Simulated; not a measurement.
# Structure of ZrN

ZrN (space group P6₃/mmc, No. 194), with a = 3.163 Å and c = 5.440 Å. This is the relaxed structure, by PBEsol.

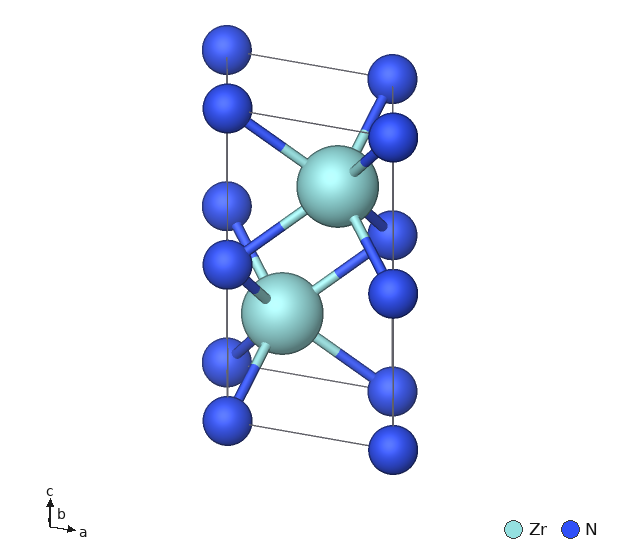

The frame is the conventional cell.

Around each Zr lie six N, at the corners of a regular trigonal prism, 2.28 Å away. The ZrN₆ trigonal prisms share edges and corners with one another. Each N is bound to six Zr. The bonds link all atoms into one three-dimensional net.

The conventional cell holds 2 formula units in 47.1 Å³, which makes a density of 7.41 g/cm³. ZrN normally takes another structure (Fm3̄m).

Measured cost: 11 s on 4 threads of Arm Neoverse V1, shared host (cell relaxation, PBEsol, ZrN, 4 atoms, k-mesh 18×18×10, cutoff 420 eV).
